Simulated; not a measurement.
**Run report: CH₄F₂Si, molecular dynamics (part 1 of 2)**

The run: molecular dynamics of CH₄F₂Si. Method and program: RKS PBE0-D4/def2-SVP.

Figures and captions count atoms from 1; the log counts them from 0 in places.

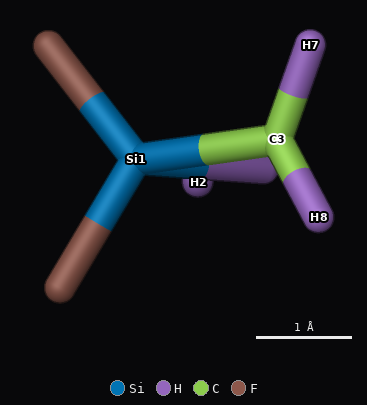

Figure 1. The structure as given in the input (stick view, seen at a tilt; atoms are numbered from 1 in the order of the input).

**Input file**
```yaml
crystal:
  periodic: [false, false, false]
  atoms:
    - {symbol: Si, position_ang: [-0.447110, 0.240376, 0.462634]}
    - {symbol: H, position_ang: [0.124243, -1.326776, 1.008074]}
    - {symbol: C, position_ang: [0.450241, 0.341300, -0.991651]}
    - {symbol: H, position_ang: [0.518445, -1.068812, 0.177344]}
    - {symbol: F, position_ang: [-0.027541, 0.957772, 1.798927]}
    - {symbol: F, position_ang: [-1.959407, -0.190086, 0.526800]}
    - {symbol: H, position_ang: [-0.017240, 0.113867, -1.943421]}
    - {symbol: H, position_ang: [1.358269, 0.932359, -1.038607]}
basis:
  gaussian: {orbitals: def2-SVP}
hamiltonian: {xc: pbe0, dispersion: d4}
md: {n_steps: 60, timestep: 0.25, temperature: 300, ensemble: nve, seed: 559, initial_velocities: maxwell_boltzmann}
```

Run on 2 threads of AMD EPYC, 15 GiB of memory available, shared host.

Launched with:
```bash
dft run in.yaml --threads 2 --pin off --events-out ev --progress --plain --max-ram 4352MiB
```

**Output**
```
Functional definition: PBE0
  name "PBE0"
  cite "Adamo & Barone, J. Chem. Phys. 110, 6158 (1999) doi:10.1063/1.478522"
  cite "Perdew, Burke & Ernzerhof, Phys. Rev. Lett. 77, 3865 (1996) doi:10.1103/PhysRevLett.77.3865"
  parent pbe
  parameter a = 0.25
  parameter kappa = 0.804
  parameter beta = 0.06672455060314922
  exchange = (1 - a)*pbe_x(kappa = kappa, mu = beta*pi^2/3) + a*exact_x
  correlation = pbe_c(beta = beta)
824 factors; integrals over basis functions are off by at most 3.5e-4 eV
mean field evaluation 1: about -14387.9221 eV, gradient 5.9e1 eV
mean field evaluation 2: about -14377.8274 eV, gradient 7.9e1 eV
mean field evaluation 4: about -14395.7018 eV, gradient 6.2e0 eV
mean field evaluation 8: about -14395.7794 eV, gradient 3.0e-2 eV
mean field -14395.77940816 eV, -529.0351354400 hartree, gradient 4.8e-5 eV, S^2 0.000000; 0 other end points of the search recorded, 0 dependent functions left out
the calculation of the forces begins
reference -14395.77943121 eV, -529.0351362871 hartree; 21, 21 occupied and 59, 59 virtual orbitals, 824 factors
md step     0: t =     0.00 fs  T =   300.0 K  F+E_penalty+E_count = -14395.88492357 eV  E_kin = 0.232668 eV  conserved = -14395.65225557 eV  (24 SCF iters)
these checks for a lower state are left out or cut short: starts, cluster_reference, orbital_swaps, neighbouring_geometries, increment
824 factors; integrals over basis functions are off by at most 3.5e-4 eV
mean field evaluation 16: about -14395.7759 eV, gradient 4.0e-1 eV
mean field -14395.77651074 eV, -529.0350289621 hartree, gradient 9.9e-6 eV, S^2 0.000000; 0 other end points of the search recorded, 0 dependent functions left out
the calculation of the forces begins
reference -14395.77653382 eV, -529.0350298102 hartree; 21, 21 occupied and 59, 59 virtual orbitals, 824 factors
md step     1: t =     0.25 fs  T =   296.5 K  F+E_penalty+E_count = -14395.88222655 eV  E_kin = 0.229980 eV  conserved = -14395.65224675 eV  (24 SCF iters)
[... from here on the SCF iterations and repeated set-up lines of each step are left out, up to the last step ...]
md step     2: t =     0.50 fs  T =   291.1 K  F+E_penalty+E_count = -14395.87796982 eV  E_kin = 0.225736 eV  conserved = -14395.65223416 eV  (24 SCF iters)
md step     3: t =     0.75 fs  T =   283.8 K  F+E_penalty+E_count = -14395.87235750 eV  E_kin = 0.220139 eV  conserved = -14395.65221900 eV  (24 SCF iters)
md step     4: t =     1.00 fs  T =   275.2 K  F+E_penalty+E_count = -14395.86563370 eV  E_kin = 0.213431 eV  conserved = -14395.65220274 eV  (24 SCF iters)
md step     5: t =     1.25 fs  T =   265.5 K  F+E_penalty+E_count = -14395.85806172 eV  E_kin = 0.205875 eV  conserved = -14395.65218625 eV  (25 SCF iters)
md step     6: t =     1.50 fs  T =   255.0 K  F+E_penalty+E_count = -14395.84990628 eV  E_kin = 0.197736 eV  conserved = -14395.65217065 eV  (24 SCF iters)
md step     7: t =     1.75 fs  T =   244.0 K  F+E_penalty+E_count = -14395.84141735 eV  E_kin = 0.189261 eV  conserved = -14395.65215663 eV  (24 SCF iters)
md step     8: t =     2.00 fs  T =   233.0 K  F+E_penalty+E_count = -14395.83281888 eV  E_kin = 0.180674 eV  conserved = -14395.65214461 eV  (24 SCF iters)
md step     9: t =     2.25 fs  T =   222.0 K  F+E_penalty+E_count = -14395.82430210 eV  E_kin = 0.172167 eV  conserved = -14395.65213471 eV  (24 SCF iters)
md step    10: t =     2.50 fs  T =   211.3 K  F+E_penalty+E_count = -14395.81602353 eV  E_kin = 0.163897 eV  conserved = -14395.65212680 eV  (24 SCF iters)
md step    11: t =     2.75 fs  T =   201.1 K  F+E_penalty+E_count = -14395.80810711 eV  E_kin = 0.155987 eV  conserved = -14395.65212053 eV  (23 SCF iters)
md step    12: t =     3.00 fs  T =   191.5 K  F+E_penalty+E_count = -14395.80065003 eV  E_kin = 0.148535 eV  conserved = -14395.65211540 eV  (22 SCF iters)
md step    13: t =     3.25 fs  T =   182.6 K  F+E_penalty+E_count = -14395.79373070 eV  E_kin = 0.141620 eV  conserved = -14395.65211086 eV  (23 SCF iters)
md step    14: t =     3.50 fs  T =   174.5 K  F+E_penalty+E_count = -14395.78741769 eV  E_kin = 0.135311 eV  conserved = -14395.65210633 eV  (23 SCF iters)
md step    15: t =     3.75 fs  T =   167.2 K  F+E_penalty+E_count = -14395.78177831 eV  E_kin = 0.129677 eV  conserved = -14395.65210154 eV  (23 SCF iters)
md step    16: t =     4.00 fs  T =   160.9 K  F+E_penalty+E_count = -14395.77688480 eV  E_kin = 0.124789 eV  conserved = -14395.65209619 eV  (23 SCF iters)
md step    17: t =     4.25 fs  T =   155.7 K  F+E_penalty+E_count = -14395.77281849 eV  E_kin = 0.120728 eV  conserved = -14395.65209023 eV  (23 SCF iters)
md step    18: t =     4.50 fs  T =   151.6 K  F+E_penalty+E_count = -14395.76967074 eV  E_kin = 0.117587 eV  conserved = -14395.65208378 eV  (23 SCF iters)
md step    19: t =     4.75 fs  T =   148.9 K  F+E_penalty+E_count = -14395.76754113 eV  E_kin = 0.115464 eV  conserved = -14395.65207710 eV  (23 SCF iters)
md step    20: t =     5.00 fs  T =   147.6 K  F+E_penalty+E_count = -14395.76653326 eV  E_kin = 0.114463 eV  conserved = -14395.65207057 eV  (26 SCF iters)
md step    21: t =     5.25 fs  T =   147.9 K  F+E_penalty+E_count = -14395.76674888 eV  E_kin = 0.114684 eV  conserved = -14395.65206444 eV  (23 SCF iters)
md step    22: t =     5.50 fs  T =   149.9 K  F+E_penalty+E_count = -14395.76828199 eV  E_kin = 0.116223 eV  conserved = -14395.65205941 eV  (23 SCF iters)
md step    23: t =     5.75 fs  T =   153.6 K  F+E_penalty+E_count = -14395.77121139 eV  E_kin = 0.119156 eV  conserved = -14395.65205567 eV  (23 SCF iters)
md step    24: t =     6.00 fs  T =   159.3 K  F+E_penalty+E_count = -14395.77559570 eV  E_kin = 0.123542 eV  conserved = -14395.65205349 eV  (23 SCF iters)
md step    25: t =     6.25 fs  T =   166.9 K  F+E_penalty+E_count = -14395.78146890 eV  E_kin = 0.129416 eV  conserved = -14395.65205306 eV  (23 SCF iters)
md step    26: t =     6.50 fs  T =   176.4 K  F+E_penalty+E_count = -14395.78883769 eV  E_kin = 0.136783 eV  conserved = -14395.65205427 eV  (23 SCF iters)
md step    27: t =     6.75 fs  T =   187.8 K  F+E_penalty+E_count = -14395.79768157 eV  E_kin = 0.145625 eV  conserved = -14395.65205701 eV  (23 SCF iters)
md step    28: t =     7.00 fs  T =   201.0 K  F+E_penalty+E_count = -14395.80795480 eV  E_kin = 0.155894 eV  conserved = -14395.65206102 eV  (23 SCF iters)
md step    29: t =     7.25 fs  T =   216.0 K  F+E_penalty+E_count = -14395.81959083 eV  E_kin = 0.167525 eV  conserved = -14395.65206587 eV  (24 SCF iters)
md step    30: t =     7.50 fs  T =   232.7 K  F+E_penalty+E_count = -14395.83250904 eV  E_kin = 0.180438 eV  conserved = -14395.65207090 eV  (24 SCF iters)
md step    31: t =     7.75 fs  T =   250.8 K  F+E_penalty+E_count = -14395.84662408 eV  E_kin = 0.194548 eV  conserved = -14395.65207573 eV  (24 SCF iters)
md step    32: t =     8.00 fs  T =   270.5 K  F+E_penalty+E_count = -14395.86185572 eV  E_kin = 0.209776 eV  conserved = -14395.65207943 eV  (23 SCF iters)
md step    33: t =     8.25 fs  T =   291.5 K  F+E_penalty+E_count = -14395.87814188 eV  E_kin = 0.226061 eV  conserved = -14395.65208122 eV  (24 SCF iters)
md step    34: t =     8.50 fs  T =   313.8 K  F+E_penalty+E_count = -14395.89545200 eV  E_kin = 0.243372 eV  conserved = -14395.65208021 eV  (24 SCF iters)
md step    35: t =     8.75 fs  T =   337.5 K  F+E_penalty+E_count = -14395.91380177 eV  E_kin = 0.261726 eV  conserved = -14395.65207546 eV  (24 SCF iters)
md step    36: t =     9.00 fs  T =   362.6 K  F+E_penalty+E_count = -14395.93326872 eV  E_kin = 0.281203 eV  conserved = -14395.65206600 eV  (23 SCF iters)
md step    37: t =     9.25 fs  T =   389.3 K  F+E_penalty+E_count = -14395.95400777 eV  E_kin = 0.301957 eV  conserved = -14395.65205064 eV  (24 SCF iters)
md step    38: t =     9.50 fs  T =   418.1 K  F+E_penalty+E_count = -14395.97626755 eV  E_kin = 0.324239 eV  conserved = -14395.65202899 eV  (24 SCF iters)
md step    39: t =     9.75 fs  T =   449.2 K  F+E_penalty+E_count = -14396.00040284 eV  E_kin = 0.348403 eV  conserved = -14395.65200017 eV  (24 SCF iters)
md step    40: t =    10.00 fs  T =   483.4 K  F+E_penalty+E_count = -14396.02688659 eV  E_kin = 0.374923 eV  conserved = -14395.65196383 eV  (25 SCF iters)
md step    41: t =    10.25 fs  T =   521.4 K  F+E_penalty+E_count = -14396.05631638 eV  E_kin = 0.404397 eV  conserved = -14395.65191973 eV  (25 SCF iters)
md step    42: t =    10.50 fs  T =   564.2 K  F+E_penalty+E_count = -14396.08941710 eV  E_kin = 0.437549 eV  conserved = -14395.65186828 eV  (26 SCF iters)
md step    43: t =    10.75 fs  T =   612.8 K  F+E_penalty+E_count = -14396.12703669 eV  E_kin = 0.475227 eV  conserved = -14395.65181013 eV  (25 SCF iters)
md step    44: t =    11.00 fs  T =   668.4 K  F+E_penalty+E_count = -14396.17013622 eV  E_kin = 0.518390 eV  conserved = -14395.65174655 eV  (25 SCF iters)
md step    45: t =    11.25 fs  T =   732.5 K  F+E_penalty+E_count = -14396.21977250 eV  E_kin = 0.568093 eV  conserved = -14395.65167913 eV  (25 SCF iters)
md step    46: t =    11.50 fs  T =   806.5 K  F+E_penalty+E_count = -14396.27707408 eV  E_kin = 0.625463 eV  conserved = -14395.65161066 eV  (25 SCF iters)
md step    47: t =    11.75 fs  T =   891.8 K  F+E_penalty+E_count = -14396.34320662 eV  E_kin = 0.691662 eV  conserved = -14395.65154417 eV  (25 SCF iters)
md step    48: t =    12.00 fs  T =   990.1 K  F+E_penalty+E_count = -14396.41932902 eV  E_kin = 0.767845 eV  conserved = -14395.65148414 eV  (25 SCF iters)
md step    49: t =    12.25 fs  T =  1102.6 K  F+E_penalty+E_count = -14396.50653277 eV  E_kin = 0.855096 eV  conserved = -14395.65143639 eV  (25 SCF iters)
md step    50: t =    12.50 fs  T =  1230.5 K  F+E_penalty+E_count = -14396.60575989 eV  E_kin = 0.954350 eV  conserved = -14395.65140950 eV  (24 SCF iters)
md step    51: t =    12.75 fs  T =  1374.8 K  F+E_penalty+E_count = -14396.71768490 eV  E_kin = 1.066269 eV  conserved = -14395.65141609 eV  (25 SCF iters)
md step    52: t =    13.00 fs  T =  1535.8 K  F+E_penalty+E_count = -14396.84254644 eV  E_kin = 1.191076 eV  conserved = -14395.65147034 eV  (24 SCF iters)
md step    53: t =    13.25 fs  T =  1712.8 K  F+E_penalty+E_count = -14396.97996922 eV  E_kin = 1.328398 eV  conserved = -14395.65157155 eV  (25 SCF iters)
md step    54: t =    13.50 fs  T =  1904.7 K  F+E_penalty+E_count = -14397.12895079 eV  E_kin = 1.477243 eV  conserved = -14395.65170807 eV  (25 SCF iters)
md step    55: t =    13.75 fs  T =  2109.3 K  F+E_penalty+E_count = -14397.28786677 eV  E_kin = 1.635896 eV  conserved = -14395.65197054 eV  (25 SCF iters, 3 dispersion substeps)
md step    56: t =    14.00 fs  T =  2322.8 K  F+E_penalty+E_count = -14397.45380401 eV  E_kin = 1.801449 eV  conserved = -14395.65235532 eV  (24 SCF iters, 3 dispersion substeps)
md step    57: t =    14.25 fs  T =  2538.8 K  F+E_penalty+E_count = -14397.62189269 eV  E_kin = 1.969011 eV  conserved = -14395.65288185 eV  (25 SCF iters, 3 dispersion substeps)
md step    58: t =    14.50 fs  T =  2748.6 K  F+E_penalty+E_count = -14397.78524103 eV  E_kin = 2.131684 eV  conserved = -14395.65355715 eV  (24 SCF iters, 3 dispersion substeps)
md step    59: t =    14.75 fs  T =  2940.7 K  F+E_penalty+E_count = -14397.93501839 eV  E_kin = 2.280652 eV  conserved = -14395.65436613 eV  (24 SCF iters, 3 dispersion substeps)
these checks for a lower state are left out or cut short: starts, cluster_reference, orbital_swaps, neighbouring_geometries, increment
824 factors; integrals over basis functions are off by at most 8.9e-4 eV
mean field evaluation 384: about -14397.9622 eV, gradient 6.8e-2 eV
mean field -14397.96217107 eV, -529.1153504975 hartree, gradient 4.8e-6 eV, S^2 0.000000; 0 other end points of the search recorded, 0 dependent functions left out
the calculation of the forces begins
reference -14397.96219355 eV, -529.1153513237 hartree; 21, 21 occupied and 59, 59 virtual orbitals, 824 factors
824 factors; integrals over basis functions are off by at most 8.9e-4 eV
mean field -14397.96217107 eV, -529.1153504975 hartree, gradient 4.8e-6 eV, S^2 0.000000; 1 other end points of the search recorded, 0 dependent functions left out
the calculation of the forces begins
reference -14397.96219355 eV, -529.1153513237 hartree; 21, 21 occupied and 59, 59 virtual orbitals, 824 factors
md step    60: t =    15.00 fs  T =  3101.6 K  F+E_penalty+E_count = -14398.06074385 eV  E_kin = 2.405491 eV  conserved = -14395.65525324 eV  (25 SCF iters, 3 dispersion substeps)
```

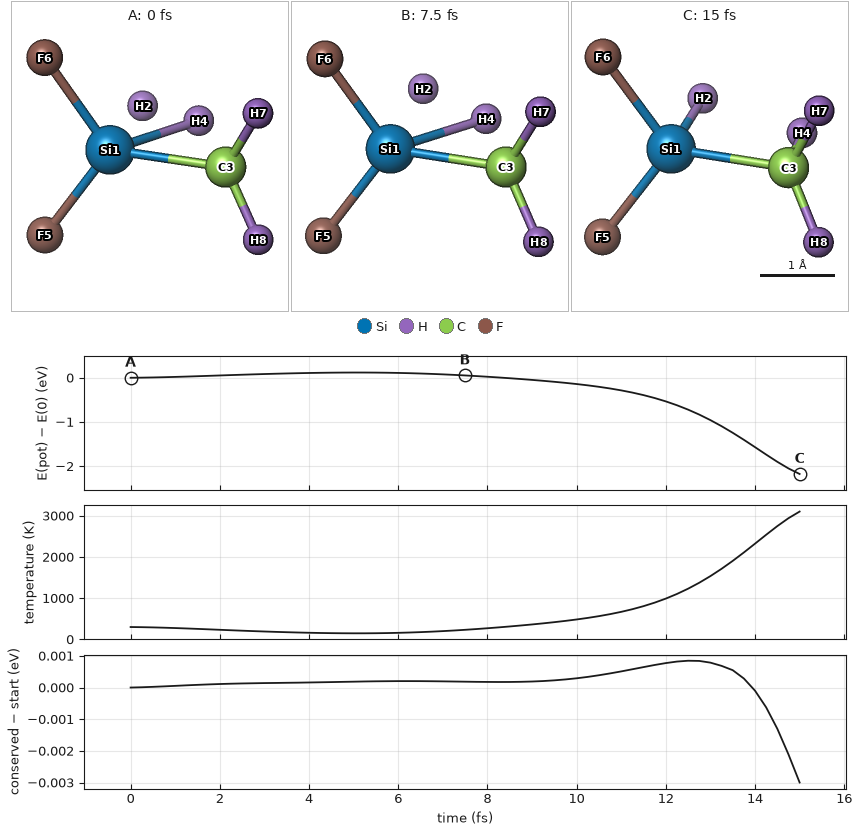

Figure 2. Frames of the molecular dynamics (ball-and-stick, seen at a tilt) above the curves, on which the letters mark them. The trajectory kept here has 61 frames over 15 fs. The temperature starts at 300 K, ranges from 148 to 3102 K and averages 1104 K over the second half. The potential energy ends 2.176 eV below its first value. The conserved quantity stays within 0.0038 eV. After an unweighted best fit of the last frame on the first, the root-mean-square displacement is 0.30 Å, and H4 has moved furthest (0.68 Å).

```
Total energy: -14398.06076633 eV, -529.1189738064 hartree
Atom 0 at    -0.434469     0.202202     0.477498 Å, force    -0.976235    -2.134183     3.179230 eV/Å
Atom 1 at    -0.097076    -1.178954     0.781612 Å, force     0.536989    -0.861264     1.022695 eV/Å
Atom 2 at     0.485441     0.310623    -1.007185 Å, force     0.859138    -0.622817    -1.221390 eV/Å
Atom 3 at     0.726731    -0.728493    -0.590290 Å, force     1.280584     1.000976    -1.466221 eV/Å
Atom 4 at    -0.040768     1.000791     1.828038 Å, force    -0.058821     0.785286    -0.603441 eV/Å
Atom 5 at    -1.986695    -0.181436     0.540351 Å, force    -1.415536     1.335705    -0.593046 eV/Å
Atom 6 at    -0.014585     0.040543    -1.947467 Å, force    -0.084963     0.628909    -0.105867 eV/Å
Atom 7 at     1.360615     0.972860    -1.073599 Å, force    -0.141156    -0.132613    -0.211960 eV/Å
Dipole moment:     0.317629     0.154264    -0.542031 e Å
```

**Trajectory as extended XYZ (Å, eV, eV/Å), 25 of the 61 frames kept, from step=0 to step=60**
```
8
Properties=species:S:1:pos:R:3:forces:R:3 step=0 time_fs=0.0 energy=-14395.88492 temperature=300.0
Si   -0.4471    0.2404    0.4626    0.5861  -0.0357  -0.8618
H     0.1242   -1.3268    1.0081   -0.0349  -0.1231   0.1648
C     0.4502    0.3413   -0.9917   -0.0301  -0.1028   0.1389
H     0.5184   -1.0688    0.1773    0.0984  -0.0192  -0.1314
F    -0.0275    0.9578    1.7989    0.2796   0.4774   0.9462
F    -1.9594   -0.1901    0.5268   -1.0484  -0.3110   0.0725
H    -0.0172    0.1139   -1.9434   -0.1587  -0.0814  -0.3180
H     1.3583    0.9324   -1.0386    0.3080   0.1957  -0.0112
8
Properties=species:S:1:pos:R:3:forces:R:3 step=2 time_fs=0.5 energy=-14395.87797 temperature=291.1
Si   -0.4479    0.2396    0.4622    0.6811   0.0091  -0.7067
H     0.1123   -1.3455    1.0057   -0.0176   0.0398   0.0584
C     0.4507    0.3409   -0.9918   -0.1085  -0.1391   0.2904
H     0.5103   -1.0562    0.1699    0.1753  -0.1686  -0.1387
F    -0.0282    0.9588    1.7996    0.2674   0.4475   0.8694
F    -1.9566   -0.1895    0.5274   -1.2234  -0.3257   0.0625
H    -0.0132    0.1146   -1.9411   -0.2343  -0.1421  -0.4385
H     1.3521    0.9336   -1.0420    0.4599   0.2791   0.0031
8
Properties=species:S:1:pos:R:3:forces:R:3 step=5 time_fs=1.2 energy=-14395.85806 temperature=265.5
Si   -0.4491    0.2384    0.4615    0.8011   0.0803  -0.4531
H     0.0943   -1.3732    1.0023    0.0142   0.2769  -0.0914
C     0.4512    0.3404   -0.9919   -0.1815  -0.1650   0.4271
H     0.4988   -1.0381    0.1581    0.2954  -0.3913  -0.1597
F    -0.0292    0.9604    1.8009    0.2463   0.3997   0.7449
F    -1.9526   -0.1888    0.5282   -1.4758  -0.3414   0.0468
H    -0.0082    0.1149   -1.9397   -0.3073  -0.2122  -0.5409
H     1.3450    0.9367   -1.0471    0.6075   0.3531   0.0264
```

Cost: the run behind this (8 atoms in its input) needed 41 s of wall time on 2 threads of AMD EPYC 9R45. The machine was shared, and the program was a development build.
